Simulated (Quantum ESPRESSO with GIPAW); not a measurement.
# Reading a static ³¹P powder pattern: CaP₂H₄O₈·H₂O

CaP₂H₄O₈·H₂O, triclinic, space group P1̄ (No. 2). Shieldings were computed by the GIPAW method with PBEsol in Quantum ESPRESSO, after the atoms had been relaxed with PBEsol-D3(BJ) in the given cell. A straight line, fitted to 7 measured shifts of other solids with a scatter of 1.0 ppm, turns shielding into shift; the zero is 85 % H₃PO₄ in water. The plot shows what one of the P sites, P(2), would give in a powder that doesn't spin, from the shielding tensor alone; couplings to other nuclei are left out, and 2.0 ppm of broadening is added. The tensor is scaled by the slope of the line, as the shift is.

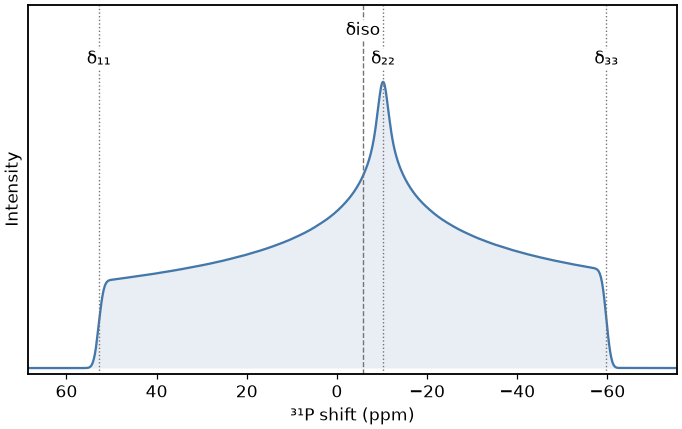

P(2) has four O at 1.51 to 1.59 Å, none of them bridging. The pattern's two ends give δ₁₁ = 52.8 ppm and δ₃₃ = −59.8 ppm, its peak δ₂₂ = −10.2 ppm. The span is 112.6 ppm. Fast spinning at the magic angle would gather all this into one line at the mean, −5.7 ppm.

Measured cost of this study's runs, whether or not they are used above (PBEsol, CaP2H6O9, 36 atoms, k-mesh 3×3×2, cutoff 55 Ry), all on 16 MPI ranks of Arm Neoverse N1, shared host:

| program | run | wall time |
| --- | --- | --- |
| Quantum ESPRESSO's pw.x | SCF | 6 min |
| Quantum ESPRESSO's gipaw.x | NMR shieldings | 45 min |

Each time is that of one step. Some steps read the files of earlier runs, which need not all be listed here.

[This study's Quantum ESPRESSO runs used a patched development version (8.0dev).]
